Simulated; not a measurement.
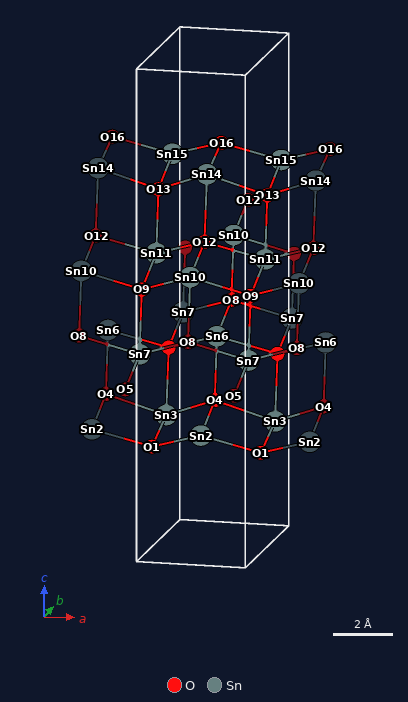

**Figure 1.** The structure (ball-and-stick view of the cell of the calculation, with the vacuum cut short, seen slightly off an axis; neighbours outside the cell are drawn fainter; atoms are numbered from 1 in the order of the input). An atom can appear more than once, as a periodic image. Near neighbours in the periodic cell (some may lie outside the picture): O has 3 Sn at 2.13 to 2.17 Å; Sn has 3 O at 2.14 to 2.17 Å; Sn has 4 O at 2.13 to 2.31 Å; O has 4 Sn at 2.14 to 2.31 Å.

Single-point calculation of SnO

- system: SnO (slab, 16 atoms in the cell)
- method: DFT, r2SCAN, plane waves, PAW, no spin polarisation

The structure derives from an entry of the Crystallography Open Database. Figures and captions count atoms from 1; the log counts them from 0 in places.

Input
```yaml
crystal:
  lattice:
    - [3.8080256424, 0.0, 0.0]
    - [0.0, 6.2327129531, 0.0]
    - [0.0, 0.0, 25.5511909486]
  atoms:
    - { symbol: O, position: [0.0, 0.3560307559, 0.2997769863] }
    - { symbol: Sn, position: [0.5, 0.2277864799, 0.3264436304] }
    - { symbol: Sn, position: [0.0, 0.6837725396, 0.3239652437] }
    - { symbol: O, position: [0.5, 0.5486393114, 0.3562537059] }
    - { symbol: O, position: [0.0, 0.7411325665, 0.4132987461] }
    - { symbol: Sn, position: [0.5, 0.5971426524, 0.4411940467] }
    - { symbol: Sn, position: [0.0, 0.0697337393, 0.4425404362] }
    - { symbol: O, position: [0.5, 0.9319657514, 0.4715767153] }
    - { symbol: O, position: [0.0, 0.1211249397, 0.5284232279] }
    - { symbol: Sn, position: [0.5, 0.9833571231, 0.5574595803] }
    - { symbol: Sn, position: [0.0, 0.4559482597, 0.558805983] }
    - { symbol: O, position: [0.5, 0.3119581124, 0.5867012079] }
    - { symbol: O, position: [0.0, 0.5044515322, 0.6437462745] }
    - { symbol: Sn, position: [0.5, 0.3693183815, 0.6760347907] }
    - { symbol: Sn, position: [0.0, 0.82530445, 0.6735564022] }
    - { symbol: O, position: [0.5, 0.6970601452, 0.700223023] }
basis:
  ecutwfc: 500
kpoints:
  mp_grid: { grid: [9, 6, 1], shift: [0.5, 0.5, 0.0] }
hamiltonian:
  xc: r2scan
scf:
  occupations: { method: gaussian, width: 0.05 }
  n_extra_bands: 16
  mixing: { preconditioner: kerker_dos }
output:
  forces: true
  eigenvalues: true
efield:
  axis: 3
  dipole_correction: true
  ramp_width: 0.04
```

Hardware: 2 threads of Intel Xeon (Sapphire Rapids), 192 GiB of memory available, shared host.

Command:
```bash
dft run input.yaml --threads 2 --pin off --max-ram 5120MiB --backend cpu --events-out ev --progress --plain --runs-dir out
```

Output
```
scf.n_extra_bands = 16 over 80 filled bands (N_el = 160.0): the run solves 96 bands
Engine: dft, x86_64-unknown-linux-gnu
Pseudopotentials: kind: paw
Pseudopotential: O, paw, valence charge 6, recommended cutoff 500 eV (meta_gga), O.paw
Pseudopotential: Sn, paw, valence charge 14, recommended cutoff 500 eV (meta_gga), Sn.paw
Functional definition: r2SCAN
  parameter k0 = 0.174
  parameter k1 = 0.065
  parameter a1 = 4.9479
  exchange = r2scan_x(k0 = k0, k1 = k1, a1 = a1)
  correlation = r2scan_c
Crystal: 16 atoms, lattice volume = 606.440 Å³
Basis set: ecut = 500 eV, 15371 PW (Γ), exchange–correlation on 120×192×768 points (64 copies of the dense FFT grid, shifted against one another)
Bands: 96, of which v1, the nominal top of the filled ones, is band 80 counted from 1 (79 counted from 0)
Symmetry: 2 space group operations
k-points: 15 of 54 (time reversal used)
Non-local potential: O, projectors of the file, l = 0: 2, l = 1: 2, l = 2: 1
Non-local potential: Sn, projectors of the file, l = 0: 2, l = 1: 2, l = 2: 2, l = 3: 2
PAW form: soft (Blöchl's): semilocal exchange-correlation on the pseudo side does not see the compensation charge
PAW frozen core: O, regenerated for the run's functional (the file was generated under x = pbe(κ = 0.804, μ = 0.2195149727645171), c = pbe(β = 0.06672455060314922))
PAW frozen core: Sn, regenerated for the run's functional (the file was generated under x = pbe(κ = 0.804, μ = 0.2195149727645171), c = pbe(β = 0.06672455060314922))
PAW one-centre angular grid: O, 302 points (default); XC on 160 Gauss nodes
PAW one-centre angular grid: Sn, 590 points (default); XC on 249 of its mesh's 2787 points in the sphere
Initial density: superposition of atomic densities (neutral atoms: chi_scale 0, normalization atom), corrected by the library's trained network
Initial wavefunctions: pseudopotential atomic-orbital guess
Functional: x = r2scan, c = r2scan; τ floored in thin density (d = 2e-4 eV/Å³)
SCF iter   1: F=—  HF=-52857.158520 eV  |F-HF|=—  |Δ(HF+E_count)|=         —  Δρ=5.61e-3  dr2=1.88e-1  dr2_τ=4.53e-1  ethr=1.77e-3  p=0.000 e·Å  D=2.92e-7 V/Å  ΔV_dip=-0.00 eV  dr2_dipole=2.23e-9  V_vac-E_F(+/−)=4.01/4.00 eV  ⟨swp⟩=6.9  Hψ=5780  notcnv=0  defer=28
efield: sawtooth ramp at fractional position 0.9800 (placed from the atoms, in the widest stretch of the axis that holds none; the zero of the levels goes with the place), width 0.0400; the density the first Hamiltonian is built on has a dipole p = 0.000 e·Å; the dipole correction subtracts the counter field D = 2.92e-7 V/Å, which shifts the + side's vacuum level by -0.00 eV against the − side's; the planar-averaged density in the ramp window peaks in size at 1.5e-5 e/Å³
SCF iter   2: F=—  HF=-52857.500120 eV  |F-HF|=—  |Δ(HF+E_count)|=   3.42e-1  Δρ=4.23e-3  dr2=1.31e-1  dr2_τ=9.77e-3  ethr=1.18e-4  p=0.000 e·Å  D=1.85e-5 V/Å  ΔV_dip=-0.00 eV  dr2_dipole=2.51e-8  V_vac-E_F(+/−)=4.21/4.21 eV  ⟨swp⟩=3.3  Hψ=3213  notcnv=0  defer=138  κ⁻¹=1.0e0(r=1)
SCF iter   3: F=—  HF=-52857.509965 eV  |F-HF|=—  |Δ(HF+E_count)|=   9.85e-3  Δρ=3.01e-3  dr2=1.60e-1  dr2_τ=4.21e-3  ethr=8.17e-5  p=-0.000 e·Å  D=-2.68e-5 V/Å  ΔV_dip=0.00 eV  dr2_dipole=6.25e-8  V_vac-E_F(+/−)=3.88/3.88 eV  ⟨swp⟩=3.2  Hψ=2707  notcnv=0  defer=138  κ⁻¹=2.2e-1(r=2)
SCF iter   4: F=—  HF=-52857.487676 eV  |F-HF|=—  |Δ(HF+E_count)|=   2.23e-2  Δρ=1.18e-3  dr2=7.73e-3  dr2_τ=3.46e-4  ethr=8.17e-5  p=0.000 e·Å  D=1.05e-5 V/Å  ΔV_dip=-0.00 eV  dr2_dipole=9.26e-9  V_vac-E_F(+/−)=4.11/4.11 eV  ⟨swp⟩=2.3  Hψ=1949  notcnv=0  defer=138  κ⁻¹=7.5e-3(r=3)
SCF iter   5: F=—  HF=-52857.488282 eV  |F-HF|=—  |Δ(HF+E_count)|=   6.05e-4  Δρ=8.06e-4  dr2=2.87e-3  dr2_τ=3.37e-4  ethr=4.83e-6  p=-0.000 e·Å  D=-1.92e-5 V/Å  ΔV_dip=0.00 eV  dr2_dipole=3.66e-8  V_vac-E_F(+/−)=4.08/4.08 eV  ⟨swp⟩=2.1  Hψ=1994  notcnv=0  defer=138  κ⁻¹=3.5e-3(r=4)
SCF iter   6: F=—  HF=-52857.488138 eV  |F-HF|=—  |Δ(HF+E_count)|=   1.44e-4  Δρ=1.31e-4  dr2=1.19e-4  dr2_τ=1.00e-5  ethr=1.80e-6  p=0.000 e·Å  D=3.43e-5 V/Å  ΔV_dip=-0.00 eV  dr2_dipole=9.94e-8  V_vac-E_F(+/−)=4.09/4.09 eV  ⟨swp⟩=2.0  Hψ=1754  notcnv=0  defer=138  κ⁻¹=2.5e-4(r=5)
SCF iter   7: F=—  HF=-52857.488125 eV  |F-HF|=—  |Δ(HF+E_count)|=   1.32e-5  Δρ=4.65e-5  dr2=1.01e-5  dr2_τ=1.03e-6  ethr=7.44e-8  p=-0.000 e·Å  D=-3.52e-5 V/Å  ΔV_dip=0.00 eV  dr2_dipole=1.15e-7  V_vac-E_F(+/−)=4.09/4.09 eV  ⟨swp⟩=3.0  Hψ=2117  notcnv=0  defer=138  κ⁻¹=1.8e-5(r=6)
SCF iter   8: F=—  HF=-52857.488349 eV  |F-HF|=—  |Δ(HF+E_count)|=   2.25e-4  Δρ=1.94e-5  dr2=2.24e-6  dr2_τ=1.48e-7  ethr=6.31e-9  p=0.000 e·Å  D=8.49e-5 V/Å  ΔV_dip=-0.00 eV  dr2_dipole=6.22e-7  V_vac-E_F(+/−)=4.08/4.08 eV  ⟨swp⟩=2.2  Hψ=2024  notcnv=0  defer=138  κ⁻¹=4.9e-6(r=7)
SCF iter   9: F=—  HF=-52857.488350 eV  |F-HF|=—  |Δ(HF+E_count)|=   9.94e-7  Δρ=1.19e-5  dr2=2.04e-6  dr2_τ=5.02e-8  ethr=1.40e-9  p=-0.000 e·Å  D=-1.14e-4 V/Å  ΔV_dip=0.00 eV  dr2_dipole=1.14e-6  V_vac-E_F(+/−)=4.09/4.08 eV  ⟨swp⟩=2.9  Hψ=2854  notcnv=0  defer=138  κ⁻¹=1.6e-6(r=8)
SCF iter  10: F=—  HF=-52857.488350 eV  |F-HF|=—  |Δ(HF+E_count)|=   1.79e-8  Δρ=5.62e-6  dr2=1.90e-7  dr2_τ=1.71e-8  ethr=1.27e-9  p=0.000 e·Å  D=2.34e-5 V/Å  ΔV_dip=-0.00 eV  dr2_dipole=4.35e-8  V_vac-E_F(+/−)=4.08/4.08 eV  ⟨swp⟩=2.0  Hψ=1624  notcnv=0  defer=138  κ⁻¹=5.5e-7(r=8)
SCF iter  11: F=-52857.488350 eV  HF=-52857.488350 eV  |F-HF|=2.65e-9  |Δ(HF+E_count)|=   5.11e-8  Δρ=1.88e-6  dr2=1.41e-8  dr2_τ=1.80e-9  ethr=6.25e-11  p=-0.000 e·Å  D=-6.31e-7 V/Å  ΔV_dip=0.00 eV  dr2_dipole=1.18e-10  V_vac-E_F(+/−)=4.08/4.08 eV  ⟨swp⟩=17.5  Hψ=7064  notcnv=0
SCF 1 converged in 11 iterations: F = -52857.488350 eV  dr2 = 1.41e-8
  greatest PAW one-centre occupation: 0.994 electrons in one spin orbital (limit 2), on the Sn atom at site 6 (counted from 0), in its partial waves of l = 2
```

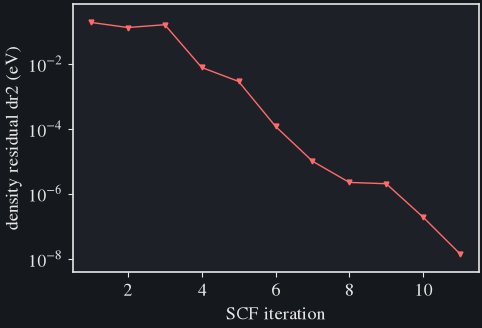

**Figure 2.** Convergence of the self-consistent field: density residual dr2 against the SCF iteration. The residual falls almost steadily, with no more than small rises.

```
SCF converged after 11 iterations
Stability not checked: this state was not tested for a lower state beside it, because the mixer in use, unlike msr1, does not test its closes by its own steps (another_mixer; see scf.mixing.algorithm and scf.lower_state_search)
Free energy (F): -52857.488350 eV
Harris-Foulkes:  -52857.488350 eV  (|F-HF|=2.65e-9)
Internal energy: -52857.488350 eV  (E = F + TS)
E sigma→0 (E₀):  -52857.488350 eV
Fermi energy:    2.440832 eV
Dipole field:    D = 0.000008 V/Å  (p = 0.000026 e·Å, saw-weighted, corrected)
Work function:   Φ+ = 4.0835 eV   Φ− = 4.0837 eV
Levels:          The Fermi level and band energies are counted from a zero that moves with the ramp; work functions are not
--- Per-component energies (eV) ---
  E_band       = -2059.370753
  E_kinetic    = 2900.539908
  E_local      = -134238.855078  (includes V_loc(G=0)·N_el)
  E_nonlocal   = 119.877515
  E_hartree    = 66968.743467
  E_xc         = -3584.224579
  E_vxc        = -1678.390790  (∫ρ·V_xc dr)
  E_paw        = -34555.211583  (= ΣΔE_a)
  E_vpaw       = -3206.616549  (= ΣTr[D̂ρ^β])
  E_aug_tail   = 0.008004  (compensation charges beyond the density's cutoff)
  E_vtau       = 106.579589  (kinetic-family band-sum trace: ∫τ·v_τ [+ j·A + Jᵃ·Aᵃ] dr)
  E_efield     = 0.000000  (sawtooth field / dipole correction)
  E_vefield    = 0.000000  (∫n·V_field dr)
  E_ewald      = 49526.006964
  E_core_change = 5.627031  (= ΣΔE_core)
  E_smearing   = -0.000000  (= −TS)
  E_closure    = 0.000000  (closes the sum)
  Σ components = -52857.488350   (vs F -52857.488350, Δ=0.00e0)
--- Forces (eV/Å), atoms counted from 1 ---
  atom   1  O     -0.00000000     0.00428750    -0.00087972
  atom   2  Sn     0.00000000    -0.00280935     0.00235090
  atom   3  Sn     0.00000000    -0.00063349     0.00420420
  atom   4  O      0.00000000    -0.00123146    -0.00271486
  atom   5  O     -0.00000000    -0.00733938    -0.00565326
  atom   6  Sn     0.00000000     0.00290214     0.00450450
  atom   7  Sn    -0.00000000     0.00347376     0.00742170
  atom   8  O      0.00000000     0.01074903     0.01434066
  atom   9  O     -0.00000000    -0.01075040    -0.01433090
  atom  10  Sn     0.00000000    -0.00347390    -0.00743160
  atom  11  Sn    -0.00000000    -0.00290451    -0.00451194
  atom  12  O      0.00000000     0.00734064     0.00565747
  atom  13  O     -0.00000000     0.00122997     0.00271673
  atom  14  Sn    -0.00000000     0.00063309    -0.00420293
  atom  15  Sn    -0.00000000     0.00280974    -0.00235540
  atom  16  O      0.00000000    -0.00429018     0.00087986
  max |Σ_I F_I| component: 6.78e-6 eV/Å
--- Band table (eV; the first three rows and the last of 15) ---
  k-point 0: bands = ["-20.7169", "-20.6297", "-20.6030", "-20.5710", "-20.4330", "-20.3474", "-20.3038", "-20.1986", "-20.1947", "-20.1797", "-20.1579", "-20.1560", "-20.1319", "-20.1251", "-20.1128", "-20.1008", "-20.0819", "-20.0804", "-20.0766", "-20.0553", "-20.0477", "-20.0372", "-20.0335", "-20.0312", "-20.0150", "-20.0094", "-19.9927", "-19.9918", "-19.9856", "-19.9801", "-19.9448", "-19.9442", "-19.8956", "-19.8885", "-19.8791", "-19.8778", "-19.8041", "-19.8030", "-19.7751", "-19.7728", "-19.0847", "-18.6921", "-18.2914", "-17.7409", "-17.1496", "-16.7758", "-16.4555", "-16.4251", "-6.4793", "-6.0932", "-5.9146", "-5.6184", "-4.9899", "-4.5075", "-4.4124", "-4.2813", "-4.1064", "-4.0022", "-3.9715", "-3.8011", "-3.5988", "-3.4315", "-3.2979", "-3.0533", "-2.6362", "-2.4090", "-2.0519", "-1.8894", "-1.6820", "-1.5015", "-1.3355", "-1.2692", "-0.9914", "-0.9633", "-0.7703", "0.0188", "0.3874", "1.1139", "1.6619", "2.0428", "3.7390", "3.8488", "4.6716", "5.0999", "5.1505", "5.4868", "5.8090", "6.0677", "6.3432", "6.4508", "6.6743", "6.7761", "6.9885", "7.1957", "7.4460", "7.5529"]
  k-point 1: bands = ["-20.7144", "-20.6303", "-20.6015", "-20.5665", "-20.4272", "-20.3435", "-20.3010", "-20.1975", "-20.1943", "-20.1795", "-20.1567", "-20.1516", "-20.1332", "-20.1250", "-20.1135", "-20.1020", "-20.0825", "-20.0794", "-20.0768", "-20.0559", "-20.0525", "-20.0373", "-20.0340", "-20.0326", "-20.0219", "-20.0100", "-19.9910", "-19.9893", "-19.9886", "-19.9784", "-19.9473", "-19.9466", "-19.8956", "-19.8888", "-19.8793", "-19.8778", "-19.8077", "-19.8067", "-19.7755", "-19.7731", "-19.0719", "-18.6875", "-18.2973", "-17.7511", "-17.1555", "-16.7770", "-16.4562", "-16.4260", "-6.8004", "-6.2461", "-5.8474", "-5.6441", "-5.1195", "-4.5342", "-4.3952", "-4.3276", "-4.1232", "-3.9103", "-3.6853", "-3.5662", "-3.4667", "-3.1845", "-3.0124", "-2.6809", "-2.6083", "-2.4015", "-2.0821", "-1.9010", "-1.7377", "-1.5291", "-1.3517", "-1.2244", "-0.9874", "-0.9412", "-0.6304", "-0.0461", "0.1917", "0.6396", "1.1655", "1.7281", "3.6721", "3.8911", "4.5853", "5.0801", "5.2673", "5.4652", "5.7635", "5.9282", "6.0888", "6.2019", "6.5752", "6.8338", "6.9759", "7.2995", "7.4058", "7.5560"]
  k-point 2: bands = ["-20.7119", "-20.6308", "-20.6000", "-20.5621", "-20.4208", "-20.3394", "-20.2984", "-20.1976", "-20.1941", "-20.1804", "-20.1551", "-20.1464", "-20.1333", "-20.1258", "-20.1124", "-20.1031", "-20.0828", "-20.0777", "-20.0744", "-20.0647", "-20.0534", "-20.0383", "-20.0352", "-20.0335", "-20.0270", "-20.0119", "-19.9951", "-19.9858", "-19.9853", "-19.9778", "-19.9496", "-19.9490", "-19.8955", "-19.8890", "-19.8795", "-19.8778", "-19.8114", "-19.8107", "-19.7759", "-19.7735", "-19.0588", "-18.6828", "-18.3035", "-17.7613", "-17.1615", "-16.7783", "-16.4568", "-16.4268", "-6.9824", "-6.4361", "-5.9088", "-5.6044", "-5.2274", "-4.5673", "-4.3753", "-4.2806", "-4.1098", "-3.8707", "-3.5930", "-3.3781", "-3.1643", "-2.9808", "-2.8078", "-2.5874", "-2.4204", "-2.1464", "-1.9821", "-1.8721", "-1.7319", "-1.4539", "-1.2922", "-1.1660", "-1.0384", "-0.8293", "-0.7101", "-0.4067", "-0.0579", "0.4580", "0.5782", "1.2215", "3.7727", "3.9206", "4.7027", "5.0048", "5.1745", "5.3519", "5.6751", "5.7381", "5.8606", "6.2405", "6.3826", "6.8001", "7.0801", "7.3114", "7.4066", "7.7352"]
  k-point 14: bands = ["-20.6506", "-20.6506", "-20.5869", "-20.5869", "-20.5315", "-20.5315", "-20.3775", "-20.3775", "-20.1828", "-20.1828", "-20.1496", "-20.1496", "-20.1226", "-20.1226", "-20.0910", "-20.0910", "-20.0811", "-20.0811", "-20.0594", "-20.0594", "-20.0534", "-20.0534", "-20.0435", "-20.0435", "-20.0316", "-20.0316", "-19.9812", "-19.9811", "-19.9622", "-19.9622", "-19.9034", "-19.9034", "-19.8925", "-19.8925", "-19.8379", "-19.8379", "-19.8252", "-19.8252", "-19.7571", "-19.7571", "-17.6851", "-17.6851", "-17.5697", "-17.5697", "-17.4514", "-17.4514", "-16.8554", "-16.8554", "-6.9991", "-6.9991", "-6.5045", "-6.5045", "-5.9050", "-5.9050", "-5.6092", "-5.6092", "-3.7322", "-3.7322", "-3.5429", "-3.5429", "-3.3411", "-3.3411", "-2.7385", "-2.7385", "-2.2883", "-2.2883", "-1.6311", "-1.6311", "-1.0042", "-1.0042", "-0.5249", "-0.5248", "-0.0663", "-0.0663", "-0.0045", "-0.0045", "0.1897", "0.1897", "0.5247", "0.5247", "2.8389", "2.8389", "4.0178", "4.0178", "5.1181", "5.1181", "5.2459", "5.2459", "5.8960", "5.8960", "7.2732", "7.2732", "7.5358", "7.5358", "7.6614", "7.6614"]
```

Summary

- outcome: converged
- electrons treated: 160
- free energy: −52857.4884 eV
- Fermi energy: 2.441 eV
- gap on the k-point mesh: 0.80 eV
- largest force (length of the vector): 0.018 eV/Å
- wall time: 2.3 min (CPU time 4.4 min)
- peak memory: 2.3 GiB

Settings chosen away from the usual ones: scf.n_extra_bands set to 16; kpoints.mp_grid.shift set to [0.5, 0.5, 0.0]; scf.mixing.preconditioner set to kerker_dos.
